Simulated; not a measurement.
# Electron bands of Fe₃Ge by spin

Fe₃Ge, cubic, space group Fm3̄m (No. 225); a = 5.751 Å. Computed with r²SCAN (a plane-wave cutoff of 500 eV and 10 × 10 × 10 k-points). The cell of 4 atoms carries a moment of 7.17 μB. Zero is the Fermi level, the same for both spins.

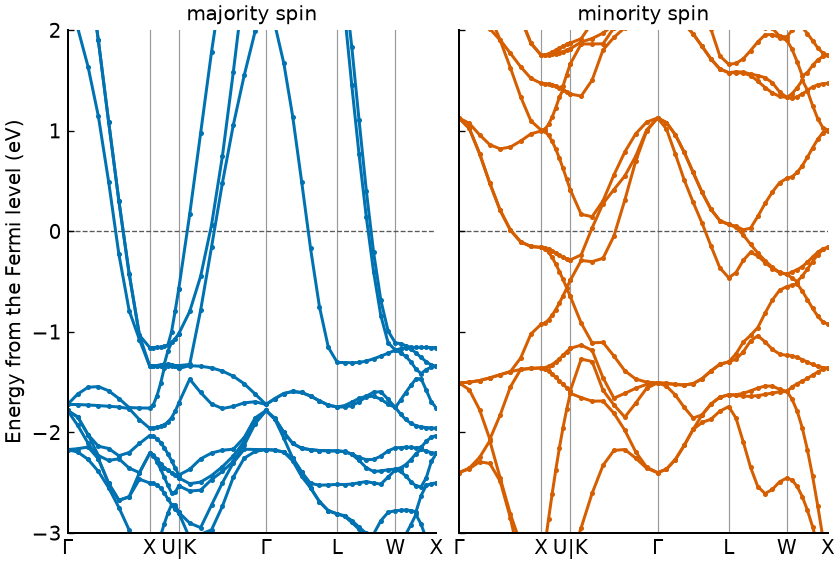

Three majority bands cross the Fermi level. Two minority bands cross the Fermi level. The bands are those of this one magnetic state; whether another order of the moments lies lower isn't tested here. Spin–orbit coupling isn't included. The run says nothing on whether this crystal structure is the stable one.

The run (SCF, states at listed k-points, bands and DOS, r2SCAN, spin-polarised, Fe3Ge, 4 atoms, k-mesh 10×10×10, cutoff 500 eV, dense mesh 14×14×14) took 55 s on 2 threads of Arm Neoverse V1, shared host.
